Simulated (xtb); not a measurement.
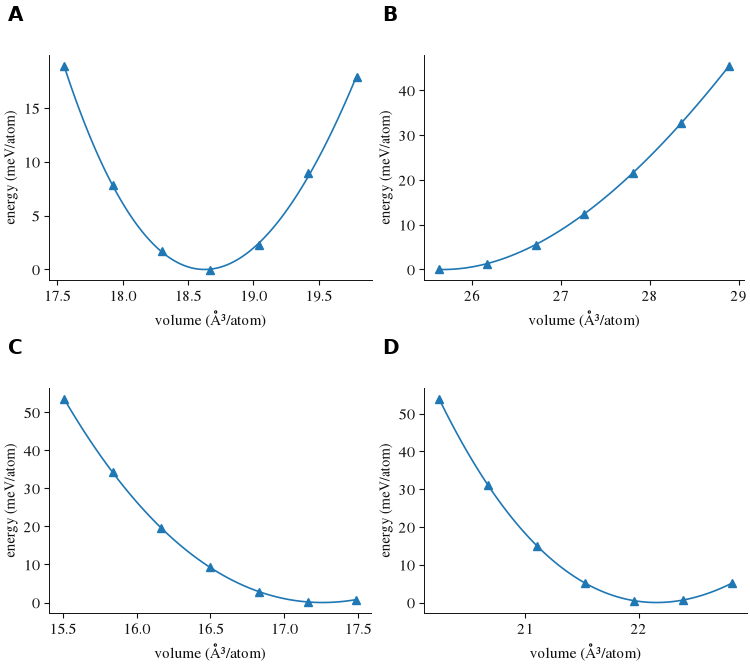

Each panel shows the energy against volume for one of these solids: As, R-3m (No. 166); HfWF₃, P6/mmm (No. 191); PtS, P4_2/mmc (No. 131); Se, P3_121 (No. 152).

Calculation (xtb 6.7.1): interatomic potential or force field; energies at scaled volumes of the given cell, shape and fractions fixed, counted from the fit's minimum, third-order Birch-Murnaghan fit.

Q: Which panel belongs to which solid?

A: A is PtS (energy from −0.01 meV/atom to 18.91 meV/atom, V0 18.63 Å³/atom, B0 88.2 GPa); B is Se (energy from 0.01 meV/atom to 45.52 meV/atom, V0 25.67 Å³/atom, B0 45.2 GPa); C is HfWF₃ (energy from 0.15 meV/atom to 53.62 meV/atom, V0 17.26 Å³/atom, B0 82.4 GPa); D is As (energy from 0.48 meV/atom to 53.98 meV/atom, V0 22.16 Å³/atom, B0 87.1 GPa).

For As, limits of the calculation: periodic GFN-FF energy per atom depends on the supercell; shape and atomic fractions are frozen while scaling, which makes layered, chain and framework solids too stiff.

For HfWF₃, limits of the calculation: periodic GFN-FF energy per atom depends on the supercell; shape and atomic fractions are frozen while scaling, which makes layered, chain and framework solids too stiff.

For PtS, limits of the calculation: periodic GFN-FF energy per atom depends on the supercell; shape and atomic fractions are frozen while scaling, which makes layered, chain and framework solids too stiff.

For Se, limits of the calculation: the fit and the printed pressures don't fully agree, or the minimum lies near the end of the range; periodic GFN-FF energy per atom depends on the supercell; shape and atomic fractions are frozen while scaling, which makes layered, chain and framework solids too stiff.

Time and hardware: 4 timed runs behind this took 0.35 to 0.49 s of wall time each, on one thread of Arm Neoverse N1. Launch command: `xtb POSCAR --gfnff --grad`. The hosts were shared, so the times are rough.
